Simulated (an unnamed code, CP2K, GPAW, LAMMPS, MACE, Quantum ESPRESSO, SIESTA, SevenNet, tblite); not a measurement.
# tblite on glassy 94B2O3-6CaO (mol %) (77 atoms): settings against a plane-wave reference

Aim: run glassy 94B2O3-6CaO (mol %) (77 atoms) in tblite and see how near its forces come to a plane-wave reference.

Method: the method is named at each step, in tblite 0.8.0.

## Step 1: The starting structure

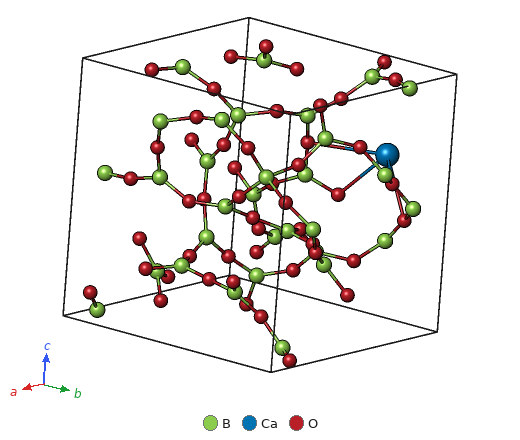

Start, viewed from a free direction; boron green, calcium blue, oxygen red. Some periodic images of atoms are drawn too.

The cell holds 77 atoms: 30 B, 1 Ca and 46 O. Its edges and angles: a = 9.702 Å, b = 9.702 Å, c = 9.702 Å, α = 90.0°, β = 90.0°, γ = 90.0°. 77 atoms (30 B, 1 Ca, 46 O) placed at random at 1.98 g/cm³, melted at 3000 K for 20 ps at fixed volume with the Buckingham and Coulomb pair potential of Guillot and Sator (Geochim. Cosmochim. Acta 71, 1249 (2007)) with the boron terms of Wang et al. (J. Non-Cryst. Solids 498, 294 (2018)). Quenched from 3000 K to 300 K at 20 K/ps and fixed volume, held 10 ps at zero pressure.

The yardstick, on the same geometry:

| Property | Result |
| --- | --- |
| method | Kohn-Sham DFT, PBE, SSSP efficiency 1.3.0 pseudopotentials, plane waves (Quantum ESPRESSO 7.5); sssp-pbe-1.3.0-efficiency, cutoffs 60/480 Ry, Γ point |
| r.m.s. force component | 0.9424 eV/Å |
| longest force | 4.225 eV/Å |
| pressure | -9.69 GPa |
| gap (highest filled to lowest empty level) | 3.852 eV |
| time | 2.3 min on 2 MPI ranks of Arm Neoverse V2, shared host |
| CPU time | 4.6 min |

## Step 2: GFN2-xTB

Method: GFN2-xTB tight binding, diagonalisation.

run.py

```python
import numpy as np
from ase.io import read
from tblite.ase import TBLite

atoms = read("structure.xyz")
atoms.calc = TBLite(method="GFN2-xTB", electronic_temperature=580, accuracy=1.0, max_iterations=250, mixer_damping=0.4, verbosity=1)
energy = atoms.get_potential_energy()
forces = atoms.get_forces()
print(f"energy {energy:.6f} eV")
print("forces (eV/A)")
for i, (a, f) in enumerate(zip(atoms, forces)):
    print(f"{i:4d} {a.symbol:2s} {f[0]:10.5f} {f[1]:10.5f} {f[2]:10.5f}")
stress = -atoms.get_stress(voigt=False) * 160.21766
print("stress (GPa, compression positive)")
for row in stress:
    print(" ".join(f"{x:10.4f}" for x in row))
print("charges (e)")
print(np.array2string(atoms.get_charges(), precision=4, suppress_small=True, max_line_width=110, threshold=100000))
```

structure.xyz

```xyz
77
Lattice="9.70233 0.00000 0.00000 0.00000 9.70233 0.00000 0.00000 0.00000 9.70233" Properties=species:S:1:pos:R:3 pbc="T T T"
B 3.72375 9.64305 6.47805
B 0.78589 7.60595 3.09010
B 6.65366 2.26064 9.37798
B 1.61757 7.08833 9.28736
B 5.28622 3.91023 7.71442
B 8.71551 0.78569 0.23916
B 7.30508 5.19987 4.88309
B 2.62361 9.61045 9.56330
B 4.84457 2.32759 5.56448
B 3.12202 5.42195 7.68910
B 8.15956 6.58352 2.09832
B 2.74508 5.98576 2.63030
B 1.96365 2.33225 3.87327
B 0.33279 2.21029 1.98762
B 5.01902 0.54304 1.05717
B 9.33345 3.49682 8.02276
B 7.82328 3.80807 2.42713
B 9.11514 6.13410 8.63071
B 6.00468 8.90606 3.29627
B 3.14152 3.66535 1.28672
B 7.88004 0.02086 5.09401
B 1.97307 2.35844 8.92546
B 7.82813 7.37154 6.53588
B 5.54197 8.18013 7.81426
B 5.06471 6.39374 3.86997
B 5.30358 2.90051 2.90138
B 8.18033 2.77487 5.58670
B 1.68520 9.46579 4.84505
B 7.20379 8.21768 0.20821
B 2.10114 4.73095 5.15951
Ca 0.73485 7.36756 6.26858
O 8.13647 1.41237 5.22383
O 4.36149 8.88685 7.46119
O 7.95135 5.20714 2.23978
O 5.08732 2.49233 4.21256
O 2.12064 0.94394 8.77265
O 2.49214 6.41033 8.44782
O 1.60302 2.40472 2.53279
O 6.07599 5.54566 4.34325
O 0.34298 6.61321 9.53370
O 1.31845 5.70371 4.49693
O 6.10286 3.34187 8.70658
O 5.75135 1.38054 0.25090
O 1.91893 7.12025 2.40695
O 2.48535 5.02600 6.50211
O 1.95531 8.41939 9.51828
O 4.19150 3.11600 2.05233
O 8.08757 9.27446 0.09780
O 5.23402 3.32033 6.46292
O 5.45669 9.66566 2.23086
O 2.39997 3.47838 4.59066
O 8.58782 7.01469 7.67959
O 7.11210 9.33277 4.01356
O 2.56782 9.10777 5.84313
O 8.00103 1.89428 9.40544
O 7.35233 7.24716 1.18989
[... 17 atom lines left out ...]
O 8.99387 3.06856 2.33069
O 9.16162 7.25472 2.78796
O 0.02668 1.18310 1.13993
O 3.76499 5.96625 3.63236
```

The run is started by

```sh
$ OMP_NUM_THREADS=1 python run.py > output.txt
```

The program printed:

```text
------------------------------------------------------------
  cycle        total energy    energy error   density error
------------------------------------------------------------
      1     -220.9383563871  -2.2184203E+02   4.5077030E-01
      2     -227.5971564788  -6.6588001E+00   2.4470559E-01
      3     -227.8968689264  -2.9971245E-01   1.1308959E-01
      4     -227.8400225625   5.6846364E-02   4.4938839E-02
      5     -228.0435399508  -2.0351739E-01   2.0215961E-02
      6     -228.0752430761  -3.1703125E-02   1.3032025E-02
      7     -228.0832066721  -7.9635960E-03   5.8816644E-03
      8     -228.0842444254  -1.0377533E-03   2.6379964E-03
      9     -228.0846550043  -4.1057892E-04   1.1640982E-03
     10     -228.0846872562  -3.2251887E-05   9.1201315E-04
     11     -228.0847110831  -2.3826942E-05   2.0569382E-04
     12     -228.0847118609  -7.7777841E-07   1.0835312E-04
     13     -228.0847119999  -1.3894660E-07   5.6922108E-05
     14     -228.0847120299  -3.0071675E-08   2.5002677E-05
     15     -228.0847120420  -1.2063481E-08   9.8254672E-06
------------------------------------------------------------
energy -6206.501146 eV
forces (eV/A)
   0 B     1.54360    0.22476   -0.09583
   1 B    -0.43698   -1.05494   -0.87965
   2 B    -0.87074   -0.86275   -0.27133
   3 B     0.49850    1.02745   -0.49355
   4 B    -0.50455   -0.86805    0.42239
   5 B    -1.71236    0.83803    1.12436
   6 B    -0.48729    2.00005    1.40013
   7 B     1.34581    0.16530    0.17026
   8 B     0.23546   -0.07685   -0.34041
   9 B    -0.02621   -0.25800   -1.19621
  10 B     0.71718   -1.10114   -0.09529
  11 B     0.08591   -0.39770   -0.02984
  12 B    -0.65316    1.02629    1.43792
  13 B    -1.50752    0.91064    0.10248
  14 B    -0.29039   -0.71804   -0.52768
  15 B    -0.19385    0.62369   -1.26666
  16 B     0.35146    0.55162   -0.54484
  17 B    -0.21951   -1.27748   -1.40591
  18 B    -0.55044    0.09025    0.12049
  19 B     1.14423    0.32041    0.54123
  20 B    -0.55771    0.20668   -0.04771
  21 B    -0.68911   -0.27789    1.36963
  22 B    -3.07650    0.05971   -0.72792
  23 B     1.72163    0.75148   -0.67157
[...]
69 O     0.48616   -0.62886    0.54781
  70 O    -0.47612   -0.22299    0.26214
  71 O     0.51257    0.02793    0.74319
  72 O     0.38071    0.05886    0.34178
  73 O     0.33689   -0.10272   -0.01936
  74 O     1.03705    0.20674   -0.07238
  75 O    -0.01637   -1.17833   -0.85435
  76 O     0.50138    0.10734   -1.01236
stress (GPa, compression positive)
  -10.7054     0.5377    -4.2516
    0.5377   -14.4860    -0.4110
   -4.2516    -0.4110    -8.3167
charges (e)
[ 0.6347  0.652   0.6313  0.6379  0.633   0.6404  0.6397  0.6306  0.6319  0.6356  0.6314  0.6456  0.64
  0.6336  0.6377  0.6446  0.6397  0.6351  0.631   0.6407  0.6373  0.6294  0.664   0.6261  0.632   0.6323
  0.6351  0.636   0.6315  0.6307  0.5614 -0.4391 -0.4197 -0.4269 -0.4035 -0.4378 -0.4153 -0.4198 -0.4292
 -0.4312 -0.5656 -0.3962 -0.4319 -0.4229 -0.4637 -0.3818 -0.4347 -0.4032 -0.4188 -0.4395 -0.4391 -0.444
 -0.4202 -0.3762 -0.4364 -0.4146 -0.4142 -0.4099 -0.4352 -0.3741 -0.4328 -0.4267 -0.4943 -0.4387 -0.4526
 -0.423  -0.4112 -0.4241 -0.4646 -0.4059 -0.4155 -0.4338 -0.4394 -0.4252 -0.3878 -0.4103 -0.4314]
```

Banners, paths, timers and routine set-up lines are dropped from the logs unmarked, and long logs keep their key lines alone; longer cuts are marked.

Compared with the plane-wave run:

```yaml
r_m_s_force_component: 0.7533 eV/Å
r_m_s_difference_of_force_components: 303.6 meV/Å
longest_difference_of_force_vectors: 1208 meV/Å
force_difference_over_r_m_s_force: 32.21 %
slope_of_forces_against_the_reference_s: 0.7676
correlation_of_force_components: 0.9603
pressure: -11.17 GPa
pressure_difference: -1.479 GPa
```

Length of the force difference by element (eV/Å):

```csv
element,atoms,mean,most
B,30,0.59,1.2
Ca,1,1.1,1.1
O,46,0.37,0.79
```

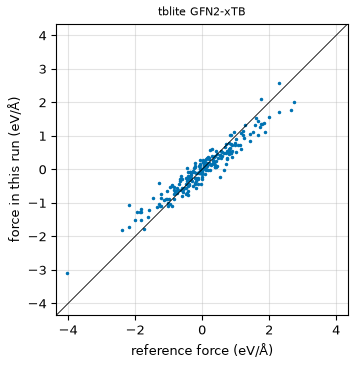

Force components against those of the reference; the line marks equality.

A closer look about O41, which bears the longest force: 9 atoms, nearest first, numbered in the order of the input, with positions taken from that point.

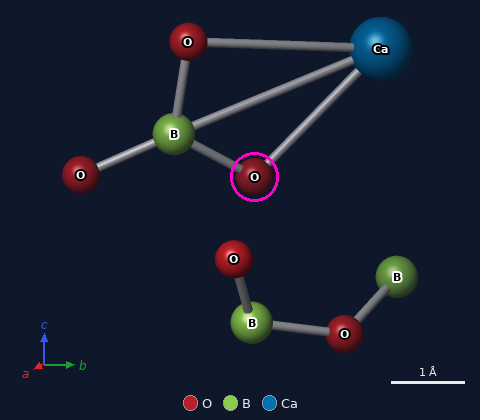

The atoms of the table, within 2.6 Å (arrows a, b, c point along x, y, z); some may hide others; the central atom is ringed.

```csv
atom,x,y,z,distance (Å),Mulliken charge (e),Fx,Fy,Fz (eV/Å)
O41,0.00,0.00,0.00,0.00,-0.57,1.34,-1.77,2.59
B30,0.78,-0.97,0.66,1.41,0.63,-1.27,1.11,-1.11
B12,1.43,0.28,-1.87,2.37,0.65,0.09,-0.40,-0.03
O45,1.17,-0.68,2.01,2.42,-0.46,-0.13,0.34,0.53
B2,-0.53,1.90,-1.41,2.43,0.65,-0.44,-1.05,-0.88
O51,1.08,-2.23,0.09,2.48,-0.44,-0.71,-1.50,-0.24
Ca31,-0.58,1.66,1.77,2.50,0.56,-0.21,-0.41,-1.08
O44,0.60,1.42,-2.09,2.60,-0.42,-0.31,-0.55,0.59
O77,2.45,0.26,-0.86,2.61,-0.43,0.50,0.11,-1.01
```

Atoms are counted from 1 here, from 0 in the log.

Forces lie 32 % from the reference's.

## Step 3: GFN1-xTB

Method: GFN1-xTB tight binding, diagonalisation.

run.py: that of step 2 with these lines changed.

```diff
@@ -5,3 +5,3 @@
 atoms = read("structure.xyz")
-atoms.calc = TBLite(method="GFN2-xTB", electronic_temperature=580, accuracy=1.0, max_iterations=250, mixer_damping=0.4, verbosity=1)
+atoms.calc = TBLite(method="GFN1-xTB", electronic_temperature=580, accuracy=1.0, max_iterations=250, mixer_damping=0.4, verbosity=1)
 energy = atoms.get_potential_energy()
```

structure.xyz is that of step 2.

The program printed:

```text
------------------------------------------------------------
  cycle        total energy    energy error   density error
------------------------------------------------------------
      1     -252.1684433848  -2.5336464E+02   1.0215877E+00
      2     -262.4849684446  -1.0316525E+01   4.7694351E-01
      3     -262.5195119573  -3.4543513E-02   2.5906516E-01
[...]
10     -262.6098794817  -5.1131212E-07   6.2648688E-05
     11     -262.6098795657  -8.3991267E-08   9.9471036E-06
------------------------------------------------------------
energy -7145.978807 eV
forces (eV/A)
   0 B     1.32593   -0.14080   -0.08330
   1 B    -0.26189   -0.97845   -0.79384
   2 B    -0.57249   -0.98990   -0.36620
[...]
75 O     0.06744   -1.49786   -1.05005
  76 O     0.56007   -0.02758   -1.05819
stress (GPa, compression positive)
   -8.3764     0.6627    -3.9466
    0.6627   -12.0521    -0.3660
   -3.9466    -0.3660    -5.8090
charges (e)
[ 0.678   0.7041  0.6735  0.6866  0.6793  0.6869  0.6808  0.6744  0.678   0.6742  0.6789  0.6913  0.6833
  0.677   0.6801  0.6844  0.6848  0.6735  0.6723  0.683   0.6714  0.6716  0.7008  0.6517  0.6682  0.6793
  0.6761  0.6871  0.6786  0.659   0.4365 -0.4711 -0.4478 -0.4621 -0.4373 -0.4693 -0.4299 -0.4395 -0.4519
 -0.4568 -0.5284 -0.4357 -0.4526 -0.4677 -0.4598 -0.4271 -0.4626 -0.439  -0.4446 -0.4674 -0.4594 -0.4331
 -0.4484 -0.3908 -0.4568 -0.4491 -0.4444 -0.4434 -0.4654 -0.393  -0.4725 -0.4563 -0.5113 -0.4645 -0.4437
 -0.4573 -0.4362 -0.4564 -0.4607 -0.4428 -0.4522 -0.4661 -0.4668 -0.4557 -0.4326 -0.4411 -0.4546]
```

Compared with the plane-wave run:

```yaml
r_m_s_force_component: 0.7938 eV/Å
r_m_s_difference_of_force_components: 286.6 meV/Å
longest_difference_of_force_vectors: 1275 meV/Å
force_difference_over_r_m_s_force: 30.41 %
slope_of_forces_against_the_reference_s: 0.8085
correlation_of_force_components: 0.9598
pressure: -8.746 GPa
pressure_difference: 0.9442 GPa
```

Against the first run (32 %), the force difference from the reference is 30 %.

## Step 4: The ladder

Differences are against the plane-wave reference, forces as r.m.s. over components; share is that over the reference's r.m.s. force, slope the least-squares factor from reference forces to these. Total energies of different programs have different zeros and aren't compared.

```csv
run,"Δ force, r.m.s. (meV/Å)",share (%),slope,Δ pressure (GPa),cores,CPU time,memory (GiB)
reference,-,-,-,-,2,4.6 min,2.2
tblite GFN2-xTB,304,32.2,0.768,-1.48,1,-,-
tblite GFN1-xTB,287,30.4,0.808,0.944,1,-,-
```

CPU time is summed over cores on a shared host, where runs went side by side, so it is rough. Memory under MPI is the largest rank's times the ranks.

## Step 5: Results

```json
{
 "nearest in forces": "tblite GFN1-xTB, 30 %"
}
```

In words: Tight binding differs by 30 % (tblite GFN1-xTB) to 32 % (tblite GFN2-xTB); it is another model, with fitted parameters of its own, and the xTB methods hold dispersion. Of the electronic-structure runs, tblite GFN1-xTB comes nearest, at 30 %. Periodic xTB results under one method name differ between programs and library versions. The reference's pressure holds the uncorrected Pulay stress of its 60 Ry basis, so small pressure differences, and their order, may be the reference's own error. The quench rate of 20 K/ps is many orders above laboratory rates, so the cell is likely richer in defects and strain than a real sample. The network of bonds at the start is that of the classical potential that made the cell, and needn't be the one that DFT or experiment would give. The reference's stress is far from hydrostatic: its diagonal is -9.3, -13.2, -6.6 GPa, compression counted positive. The electronic-structure runs sample only Γ, in a cell whose shortest periodic width is 10 Å.

[Also dropped from logs without a mark: logging warnings of Python, and SIESTA's first energy breakdown and zero terms.]

[Logs are printed without paths, hosts, clocks, repeated set-up lines and the standing remarks that a program may print on its own settings, such as how far it seeks lower states.]

[Hosts, paths, dates, database ids (printed as entryN), source tags and the programs' standing remarks are cut or masked in the printed files.]
